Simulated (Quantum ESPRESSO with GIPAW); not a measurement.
# Calculated ¹³C NMR of C₄H₄O₂

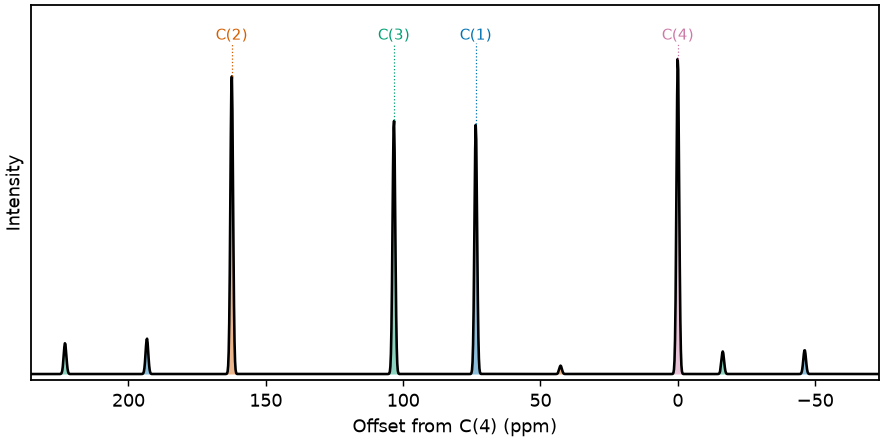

C₄H₄O₂ in the triclinic space group P1̄. The magnetic shielding tensors come from a GIPAW calculation (PBEsol, Quantum ESPRESSO), after the atoms had been relaxed in the given cell. The axis gives shifts against the most shielded site, C(4), without a reference compound. The spectrum is drawn from the tensors for spinning at 15 kHz in 11.7 T, with lines 1.1 ppm wide; couplings between nuclei are left out.

```
site                           neighbours  atoms in the computed cell  offset (ppm)
C(2)    two O and one C at 1.25 to 1.42 Å                           2         162.4
C(3)              two C at 1.22 to 1.44 Å                           2         103.4
C(1)              two C at 1.22 to 1.42 Å                           2          73.6
C(4)  one C and three H at 1.10 to 1.44 Å                           2           0.0
```

A line together with its sidebands counts the atoms of its site, here 1 : 1 : 1 : 1 from left to right. C(4) is the most shielded site and therefore stands farthest to the right. The lines at multiples of 120 ppm to either side of a main line are spinning sidebands; faster spinning would move them out and weaken them.

Measured cost of this study's runs, whether or not they are used above (PBEsol, H2C2O, 20 atoms, k-mesh 4×3×3, cutoff 55 Ry), all on 4 MPI ranks of Arm Neoverse V1, shared host:

| program | run | wall time |
| --- | --- | --- |
| Quantum ESPRESSO | SCF | 100 s |
| Quantum ESPRESSO's gipaw.x | NMR shieldings | 19 min |

Each time is that of one step. Some steps read the files of earlier runs, which need not all be listed here.

[This study's Quantum ESPRESSO runs used a patched development version (8.0dev).]
